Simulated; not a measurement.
**The hydrogen on a lattice site H_P in BP (F-43m) at charge +2**

One charge state (+2) of a hydrogen on a lattice site in BP (F-43m), run in a cell of 54 host atoms with 1 P taken out and 1 H put in.

Main program and level: unnamed code; plane-wave PAW DFT, r2SCAN and PBEsol; relaxation and single points of a defect supercell at fixed charge in a uniform background.

## 1. The starting structure

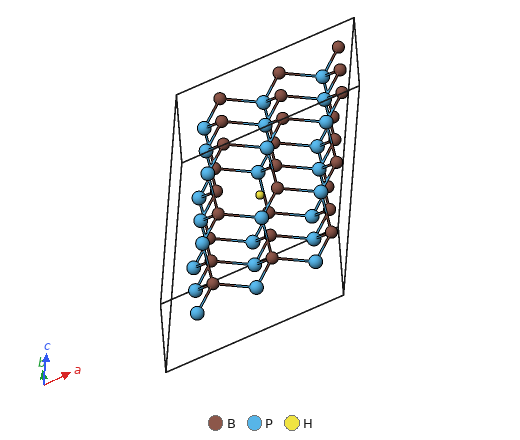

The starting structure, seen slightly off an axis (boron brown, phosphorus blue, hydrogen yellow).

The cell holds 54 atoms: 27 B, 26 P and 1 H. Its edges and angles: a = 9.623 Å, b = 9.623 Å, c = 9.623 Å, α = 60.0°, β = 60.0°, γ = 60.0°. It derives from BP (space group F-43m). Nearest the centre at fractional (0.250, 0.583, 0.583): H10 at 0.00 Å, B35 at 1.96 Å, B17 at 1.96 Å, B29 at 1.96 Å, B33 at 1.96 Å, P16 at 3.21 Å, P22 at 3.21 Å, P6 at 3.21 Å. The cell carries charge +2.

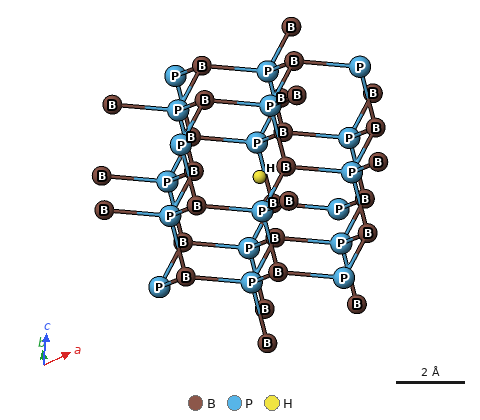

The atoms within 5 Å of the centre.

Structure file:

```xyz
54
Lattice="0.0000 6.8048 6.8048 6.8048 0.0000 6.8048 6.8048 6.8048 0.0000" Properties=species:S:1:pos:R:3 pbc="T T T"
B     0.0000    0.0000    0.0000
P     3.4024    3.4024    3.4024
B     2.2683    2.2683    0.0000
P     5.6707    5.6707    3.4024
B     4.5365    4.5365    0.0000
P     7.9389    7.9389    3.4024
B     2.2683    0.0000    2.2683
P     5.6707    3.4024    5.6707
B     4.5365    2.2683    2.2683
H     7.9389    5.6707    5.6707
B     6.8048    4.5365    2.2683
P    10.2072    7.9389    5.6707
B     4.5365    0.0000    4.5365
P     7.9389    3.4024    7.9389
B     6.8048    2.2683    4.5365
P    10.2072    5.6707    7.9389
B     9.0731    4.5365    4.5365
P    12.4755    7.9389    7.9389
B     0.0000    2.2683    2.2683
P     3.4024    5.6707    5.6707
B     2.2683    4.5365    2.2683
P     5.6707    7.9389    5.6707
B     4.5365    6.8048    2.2683
P     7.9389   10.2072    5.6707
B     2.2683    2.2683    4.5365
P     5.6707    5.6707    7.9389
B     4.5365    4.5365    4.5365
P     7.9389    7.9389    7.9389
B     6.8048    6.8048    4.5365
P    10.2072   10.2072    7.9389
B     4.5365    2.2683    6.8048
P     7.9389    5.6707   10.2072
B     6.8048    4.5365    6.8048
P    10.2072    7.9389   10.2072
B     9.0731    6.8048    6.8048
P    12.4755   10.2072   10.2072
B     0.0000    4.5365    4.5365
P     3.4024    7.9389    7.9389
B     2.2683    6.8048    4.5365
P     5.6707   10.2072    7.9389
B     4.5365    9.0731    4.5365
P     7.9389   12.4755    7.9389
B     2.2683    4.5365    6.8048
P     5.6707    7.9389   10.2072
B     4.5365    6.8048    6.8048
P     7.9389   10.2072   10.2072
B     6.8048    9.0731    6.8048
P    10.2072   12.4755   10.2072
B     4.5365    4.5365    9.0731
P     7.9389    7.9389   12.4755
B     6.8048    6.8048    9.0731
P    10.2072   10.2072   12.4755
B     9.0731    9.0731    9.0731
P    12.4755   12.4755   12.4755
```

Known beforehand: the electronic dielectric constant, 9.31, and the static one, 9.42, computed on the host (DFPT, PBEsol, on the r2SCAN cell), and a cell off the functional's own equilibrium shifts the ionic part.

The cell's shortest repeat is 9.6 Å.

## 2. Geometry, r2SCAN

Each atom starts 0.05 Å or so off its site in a random direction: a symmetric start keeps its symmetry, and would miss off-centre moves and Jahn–Teller distortions. Forces are taken on a 2×2×2 shifted mesh. The cell holds 2 electrons fewer than the neutral one, with a uniform background that keeps it neutral on the whole.

Contents of qp2.relax/input.yaml:

```yaml
crystal:
  lattice:
    - [0.0, 2.26826757, 2.26826757]
    - [2.26826757, 0.0, 2.26826757]
    - [2.26826757, 2.26826757, 0.0]
  atoms:
    - { symbol: B, position: [0.0, 0.0, 0.0] }
    - { symbol: P, position: [0.75, 0.75, 0.75] }
  supercell: [3, 3, 3]
  defects: [{ substitution: { at: 9, symbol: H } }]
total_charge: 2
basis:
  ecutwfc: 500
  xc_grid: 2
hamiltonian:
  xc: r2scan
kpoints:
  mp_grid: { grid: [2, 2, 2], shift: [0.5, 0.5, 0.5] }
scf:
  occupations: { method: fixed }
  max_iter: 100
output:
  forces: true
  charged_corrections: { epsilon: 9.31, static_epsilon: 9.42 }
relax:
  f_tol: 0.02
  max_steps: 80
  random_displacement: { amplitude: 0.05, seed: 3560 }
checkpoint:
  write: "../qp2.relax.run"
  compress: false
  write_wavefunctions: true
  write_every: 100000
```

Command:

```sh
$ dft run input.yaml --threads 4 --pin off --max-ram 7536MiB --backend cpu --events-out ev --progress --plain --runs-dir out
```

Numbers of over 12 decimals in the logs are rounded to 6 here.

What it wrote:

```text
[... repeated set-up lines and file paths are left out, and long positions are rounded to six places ...]
Engine: dft, aarch64-unknown-linux-gnu
Pseudopotentials: kind: paw
Pseudopotential: B, paw, valence charge 3, recommended cutoff 500 eV (meta_gga), B.paw
Pseudopotential: P, paw, valence charge 5, recommended cutoff 500 eV (meta_gga), P.paw
Pseudopotential: H, paw, valence charge 1, recommended cutoff 500 eV (meta_gga), H.paw
Functional definition: r2SCAN
  parameter k0 = 0.174
  parameter k1 = 0.065
  parameter a1 = 4.9479
  exchange = r2scan_x(k0 = k0, k1 = k1, a1 = a1)
  correlation = r2scan_c
Crystal: 54 atoms, lattice volume = 630.197 Å³
Basis set: ecut = 500 eV, 16049 PW (Γ), exchange–correlation on 144×144×144 points (8 copies of the dense FFT grid, shifted against one another)
Bands: 159, of which v1, the nominal top of the filled ones, is band 105 counted from 1 (104 counted from 0)
Symmetry: 1 space group operations
k-points: 4 of 8 (time reversal used)
Non-local potential: B, projectors of the file, l = 0: 2, l = 1: 2, l = 2: 1
Non-local potential: P, projectors of the file, l = 0: 2, l = 1: 2, l = 2: 2
Non-local potential: H, projectors of the file, l = 0: 2, l = 1: 1
PAW form: soft (Blöchl's): semilocal exchange-correlation on the pseudo side does not see the compensation charge
PAW frozen core: B, regenerated for the run's functional (the file was generated under x = pbe(κ = 0.804, μ = 0.219515), c = pbe(β = 0.066725))
PAW frozen core: P, regenerated for the run's functional (the file was generated under x = pbe(κ = 0.804, μ = 0.219515), c = pbe(β = 0.066725))
PAW one-centre angular grid: B, 302 points (default); XC on 160 Gauss nodes
PAW one-centre angular grid: P, 302 points (default); XC on 160 Gauss nodes
PAW one-centre angular grid: H, 302 points (default); XC on 160 Gauss nodes
Initial density: superposition of atomic densities (neutral atoms scaled as one to the charged cell's electrons: chi_scale 0, normalization atom), corrected by the library's trained network
Initial wavefunctions: pseudopotential atomic-orbital guess
Functional: x = r2scan, c = r2scan; τ floored in thin density (d = 2e-4 eV/Å³)
SCF iter   1: F=—  HF=-24017.935868 eV  |F-HF|=—  |Δ(HF+E_count)|=         —  Δρ=1.21e-2  dr2=3.87e0  dr2_τ=3.25e0  ethr=1.77e-3  ⟨swp⟩=5.0  Hψ=2235  notcnv=0  defer=204
preconditioner: auto → Resta (q_TF=auto, 2.272 Å⁻¹)  ε∞=4.6  [insulator: Δε(μ)=0.846 eV  Ē_g=11.344 eV  n_scr=136 (ndim 8)  ℏωp=21.4 eV  f_vac=0.000  ε∞_Penn≈4.6]
SCF iter   2: F=—  HF=-24018.061977 eV  |F-HF|=—  |Δ(HF+E_count)|=   1.26e-1  Δρ=6.19e-3  dr2=4.40e-1  dr2_τ=1.26e-2  ethr=1.77e-3  ⟨swp⟩=3.5  Hψ=849  notcnv=0  defer=207
SCF iter   3: F=—  HF=-24017.994958 eV  |F-HF|=—  |Δ(HF+E_count)|=   6.70e-2  Δρ=2.36e-3  dr2=3.46e-2  dr2_τ=7.85e-4  ethr=2.09e-4  ⟨swp⟩=3.0  Hψ=738  notcnv=0  defer=208
SCF iter   4: F=—  HF=-24017.995609 eV  |F-HF|=—  |Δ(HF+E_count)|=   6.51e-4  Δρ=4.31e-4  dr2=1.29e-3  dr2_τ=6.43e-5  ethr=1.65e-5  ⟨swp⟩=3.0  Hψ=797  notcnv=0  defer=208
SCF iter   5: F=—  HF=-24017.995841 eV  |F-HF|=—  |Δ(HF+E_count)|=   2.33e-4  Δρ=1.01e-4  dr2=6.40e-5  dr2_τ=3.33e-6  ethr=6.13e-7  ⟨swp⟩=2.0  Hψ=971  notcnv=0  defer=208
SCF iter   6: F=-24017.995877 eV  HF=-24017.995877 eV  |F-HF|=6.16e-7  |Δ(HF+E_count)|=   3.59e-5  Δρ=2.36e-5  dr2=4.48e-6  dr2_τ=2.93e-7  ethr=4.76e-9  ⟨swp⟩=5.0  Hψ=2069  notcnv=0
SCF 1 converged in 6 iterations: F = -24017.995877 eV  dr2 = 4.48e-6
  greatest PAW one-centre occupation: 0.774 electrons in one spin orbital (limit 2), on the P atom at site 13 (counted from 0), in its partial waves of l = 0
relax step   1: F+E_penalty+E_count = -24017.99587661 eV  Δ(F+E_penalty+E_count) = +0.000e0 eV  max|allowed force component| = 1.749e0 eV/Å  Δτ_max = 0.0000 Å  (6 SCF iters, dr2 threshold 1.00e-5 eV, accepted)
[... the SCF cycles and remarks between the steps are left out from here to the last step ...]
relax step   2: F+E_penalty+E_count = -24019.70638862 eV  Δ(F+E_penalty+E_count) = -1.711e0 eV  max|allowed force component| = 1.020e0 eV/Å  Δτ_max = 0.1936 Å  (6 SCF iters, dr2 threshold 1.00e-4 eV, accepted)
relax step   3: F+E_penalty+E_count = -24020.21022253 eV  Δ(F+E_penalty+E_count) = -5.038e-1 eV  max|allowed force component| = 6.594e-1 eV/Å  Δτ_max = 0.1942 Å  (5 SCF iters, dr2 threshold 6.50e-5 eV, accepted)
relax step   4: F+E_penalty+E_count = -24020.53829599 eV  Δ(F+E_penalty+E_count) = -3.281e-1 eV  max|allowed force component| = 9.380e-1 eV/Å  Δτ_max = 0.1979 Å  (5 SCF iters, dr2 threshold 1.00e-4 eV, accepted)
relax step   5: F+E_penalty+E_count = -24020.83038247 eV  Δ(F+E_penalty+E_count) = -2.921e-1 eV  max|allowed force component| = 4.733e-1 eV/Å  Δτ_max = 0.1960 Å  (5 SCF iters, dr2 threshold 1.00e-4 eV, accepted)
relax step   6: F+E_penalty+E_count = -24020.87280823 eV  Δ(F+E_penalty+E_count) = -4.243e-2 eV  max|allowed force component| = 1.107e0 eV/Å  Δτ_max = 0.1950 Å  (5 SCF iters, dr2 threshold 5.70e-5 eV, accepted)
relax step   7: F+E_penalty+E_count = -24020.95655225 eV  Δ(F+E_penalty+E_count) = -8.374e-2 eV  max|allowed force component| = 1.055e-1 eV/Å  Δτ_max = 0.1071 Å  (4 SCF iters, dr2 threshold 1.00e-4 eV, accepted)
relax step   8: F+E_penalty+E_count = -24020.95849438 eV  Δ(F+E_penalty+E_count) = -1.942e-3 eV  max|allowed force component| = 1.181e-2 eV/Å  Δτ_max = 0.0114 Å  (5 SCF iters, dr2 threshold 6.96e-7 eV, accepted)
iter 1 solved again at ethr=3.27e-11 eV; its pass at ethr=3.10e-3 eV (dr2=6.87e-8 eV) is discarded
SCF iter   1: F=—  HF=-24020.958494 eV  |F-HF|=—  |Δ(HF+E_count)|=         —  Δρ=2.53e-6  dr2=6.87e-8  dr2_τ=2.92e-9  ethr=3.27e-11  ⟨swp⟩=1.0  Hψ=1504  notcnv=0  defer=207
SCF iter   2: F=-24020.958494 eV  HF=-24020.958494 eV  |F-HF|=6.09e-9  |Δ(HF+E_count)|=   7.77e-9  Δρ=1.42e-6  dr2=1.92e-8  dr2_τ=3.16e-10  ethr=3.27e-11  ⟨swp⟩=4.0  Hψ=1577  notcnv=0
SCF 9 converged in 2 iterations: F = -24020.958494 eV  dr2 = 1.92e-8
relax step   9: F+E_penalty+E_count = -24020.95849440 eV  Δ(F+E_penalty+E_count) = -2.146e-8 eV  max|allowed force component| = 1.182e-2 eV/Å  Δτ_max = 0.0000 Å  (2 SCF iters, accepted)
NSCF: frozen V_eff on 4 k-points
the band table was solved once a step of the walk had ended and its energy, with any forces and stress, was formed, with the checks that follow a solve (3801 applications of the Hamiltonian). They found nothing against the state; [...]
iter 1 solved again at ethr=9.17e-12 eV; its pass at ethr=3.10e-3 eV (dr2=1.92e-8 eV) is discarded
SCF iter   1: F=—  HF=-24020.958494 eV  |F-HF|=—  |Δ(HF+E_count)|=         —  Δρ=1.42e-6  dr2=1.92e-8  dr2_τ=3.17e-10  ethr=9.17e-12  ⟨swp⟩=1.0  Hψ=1768  notcnv=0
SCF iter   2: F=-24020.958494 eV  HF=-24020.958494 eV  |F-HF|=3.07e-9  |Δ(HF+E_count)|=   4.94e-9  Δρ=9.32e-7  dr2=8.70e-9  dr2_τ=8.58e-11  ethr=9.14e-12  ⟨swp⟩=3.0  Hψ=1233  notcnv=0
SCF 10 converged in 2 iterations: F = -24020.958494 eV  dr2 = 8.70e-9
NSCF: frozen V_eff on 4 k-points
the band table was solved once a step of the walk had ended and its energy, with any forces and stress, was formed, with the checks that follow a solve (2367 applications of the Hamiltonian). They found nothing against the state; [...]
SCF converged after 2 iterations
Free energy (F): -24020.958494 eV
Harris-Foulkes:  -24020.958494 eV  (|F-HF|=3.07e-9)
Internal energy: -24020.958494 eV  (E = F + TS)
E sigma→0 (E₀):  -24020.958494 eV
Fermi energy:    8.472759 eV
--- Per-component energies (eV) ---
  E_band       = 430.235650
  E_kinetic    = 3178.339611
  E_local      = -2018.547304  (includes V_loc(G=0)·N_el)
  E_nonlocal   = 1160.285397
  E_hartree    = 545.064577
  E_xc         = -2384.491272
  E_vxc        = -2830.466587  (∫ρ·V_xc dr)
  E_paw        = -17131.160298  (= ΣΔE_a)
  E_vpaw       = -278.711819  (= ΣTr[D̂ρ^β])
  E_aug_tail   = -0.000470  (compensation charges beyond the density's cutoff)
  E_vtau       = 129.208520  (kinetic-family band-sum trace: ∫τ·v_τ [+ j·A + Jᵃ·Aᵃ] dr)
  E_ewald      = -7367.588904
  E_core_change = -2.859832  (= ΣΔE_core)
  E_smearing   = -0.000000  (= −TS)
  E_closure    = 0.000000  (closes the sum)
  E_deformation_potential = 31.840897  (in the stress; not in F)
  Σ components = -24020.958494   (vs F -24020.958494, Δ=0.00e0)
--- Forces (eV/Å), atoms counted from 1 ---
  atom   1  B     -0.00088811    -0.00007048    -0.00023171
  atom   2  P     -0.00028955    -0.00072003    -0.00091366
  [... 7 atoms left out ...]
  atom  10  H     -0.00925210    -0.00888546    -0.01181531
  [... 1 atom left out ...]
  atom  12  P     -0.00092157    -0.00064440     0.00737534
  [... 3 atoms left out ...]
  atom  16  P     -0.00512513     0.00543946    -0.00243985
  atom  17  B      0.00797615    -0.00407593    -0.00303469
  [... 10 atoms left out ...]
  atom  28  P      0.00515136    -0.00378620    -0.00124268
  atom  29  B     -0.00429373     0.00696362    -0.00302140
  [... 3 atoms left out ...]
  atom  33  B     -0.00466724    -0.00542074     0.00357196
  [... 1 atom left out ...]
  atom  35  B      0.00531072     0.00406320     0.00571858
  [... 12 atoms left out ...]
  atom  48  P      0.00423144     0.00555587    -0.00153386
  [... 3 atoms left out ...]
  atom  52  P      0.00344371    -0.00352095     0.00454412
  [... 2 atoms left out ...]
  max |Σ_I F_I| component: 2.01e-3 eV/Å
--- Charged-cell corrections in eV (Makov–Payne, q = +2.000 e, ε = 9.420) ---
  F (periodic)     = -24020.958494  (uncorrected; the corrections below are reported, never added to it)
  E_corr1          = +1.029939  (monopole, q²α_M/2εL)
  F Makov-Payne    = -24019.928555  (F + E_corr1; no measured alignment; for a localised charge, not one spread in a band: unchecked)
  no potential alignment in this run, which stands beside a crystal: run the host's input off dft write-host-input, and read the two finished runs by dft place-levels (neither reads a slab, a wire or a sheet, whose cell leaves a vacuum)
--- Band table (eV) ---
  k-point 0: bands = ["-7.1558", "-6.1505", "-5.5621", "-5.5619", [... 151 left out ...] "15.0901", "15.5219", "15.5380", "15.5381"]
  k-point 1: bands = ["-6.8240", "-6.4792", "-6.1232", "-5.8735", [... 151 left out ...] "15.3006", "15.3796", "15.3836", "15.5071"]
  [... further k-points left out ...]
--- Relaxed structure (9 steps of the walk, 9 accepted, 0 SCFs on fresh bases) ---
  F+E_penalty+E_count = -24020.95849440 eV   max|allowed force component| = 1.182e-2 eV/Å
  atoms:
    - { symbol: B, position: [-0.001124, 0.000579, 1.0310968388765255e-5] }
    - { symbol: P, position: [0.248879, 0.250434, 0.249846] }
    [... 7 atoms left out ...]
    - { symbol: H, position: [0.280431, 0.615254, 0.614343] }
    [... 1 atom left out ...]
    - { symbol: P, position: [0.248821, 0.583613, 0.915889] }
    [... 3 atoms left out ...]
    - { symbol: P, position: [0.248845, 0.916523, 0.583060] }
    - { symbol: B, position: [-0.045900, 0.682317, 0.681758] }
    [... 10 atoms left out ...]
    - { symbol: P, position: [0.581726, 0.583630, 0.583061] }
    - { symbol: B, position: [0.347542, 0.288874, 0.681766] }
    [... 3 atoms left out ...]
    - { symbol: B, position: [0.347575, 0.682349, 0.288294] }
    [... 1 atom left out ...]
    - { symbol: B, position: [0.333257, 0.668043, 0.667423] }
    [... 12 atoms left out ...]
    - { symbol: P, position: [0.917318, 0.581852, 0.919880] }
    [... 3 atoms left out ...]
    - { symbol: P, position: [0.917362, 0.920436, 0.581305] }
    [... 2 atoms left out ...]
```

Run time: 2.5 min. Hardware: 4 threads of Arm Neoverse V2, shared host; peak memory 2.9 GiB; 9.7 min of CPU time.

The steps of the relaxation:

```csv
step,energy less that of the first step (eV),largest force component (eV/Å)
1,0.0000,1.7489
2,-1.7105,1.0201
3,-2.2143,0.6594
4,-2.5424,0.9380
5,-2.8345,0.4733
6,-2.8769,1.1067
7,-2.9607,0.1055
8,-2.9626,0.0118
9,-2.9626,0.0118
```

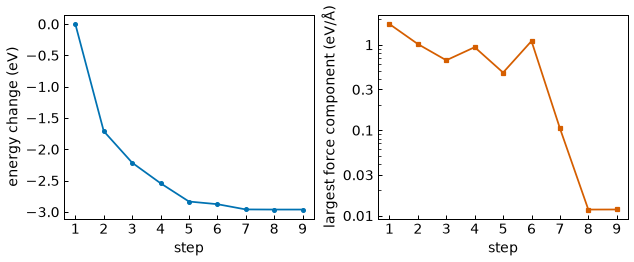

Energy and largest force along the relaxation.

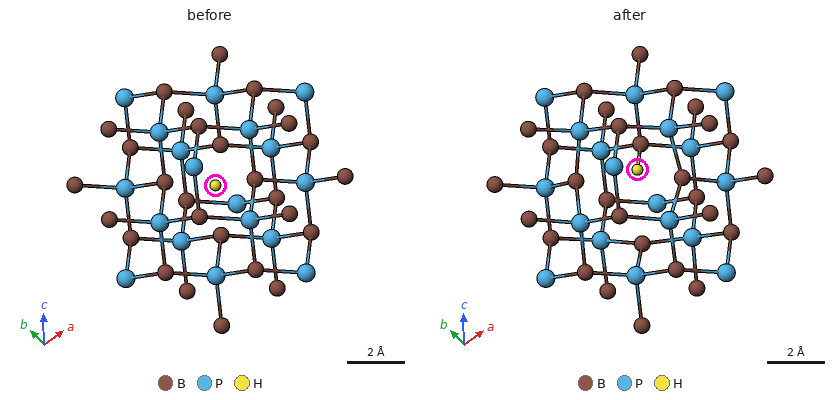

Before and after: the atoms that start within 5 Å of the centre. H10, which moves most, is ringed if it is among them.

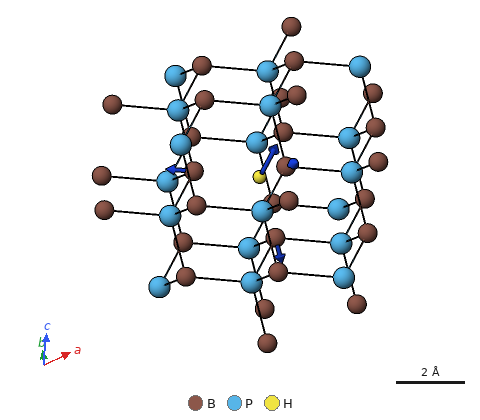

Displacements in the relaxation from the typed sites near the centre, exaggerated, the mean shift taken out; the longest in the cell stands for 0.73 Å.

The atoms that moved most (Å, from the sites as typed, ahead of the random displacement, the mean shift of all atoms taken out):

```csv
atom,dx,dy,dz,length
H10,0.420,0.420,0.422,0.729
B29,-0.208,0.201,-0.208,0.356
B33,-0.208,-0.208,0.202,0.356
B17,0.201,-0.208,-0.208,0.356
P46,-0.037,-0.011,-0.011,0.040
P4,-0.011,-0.037,-0.011,0.040
P8,-0.011,-0.011,-0.037,0.040
P26,-0.007,0.029,0.004,0.030
```

The largest force component ends at 0.0118 eV/Å, within the tolerance of 0.02 eV/Å. The energy fell by 2.96 eV, counted from the randomly displaced start.

Neighbours of H10 at the end:

```csv
atom,distance (Å)
B35,1.247
P16,2.632
P28,2.632
P12,2.633
B33,2.654
B17,2.656
B29,2.656
P14,3.293
P26,3.293
P52,3.294
P22,3.294
P48,3.296
P6,3.296
```

Among the atoms that came to bonding distance: B35–H10 1.25 Å (from 1.96).

[end of part 1 of 2]

[Logs are printed without paths, hosts, clocks, repeated set-up lines and the standing remarks that a program may print on its own settings, such as how far it seeks lower states.]

[Hosts, paths, dates, database ids (printed as entryN), source tags and the programs' standing remarks are cut or masked in the printed files.]

[A defect's name tells the site on which it was built; relaxed atoms can leave that site.]

[For some hosts the program warned that the k-mesh of the response run may be too coarse for force constants and the static dielectric constant; such warnings are not shown here.]
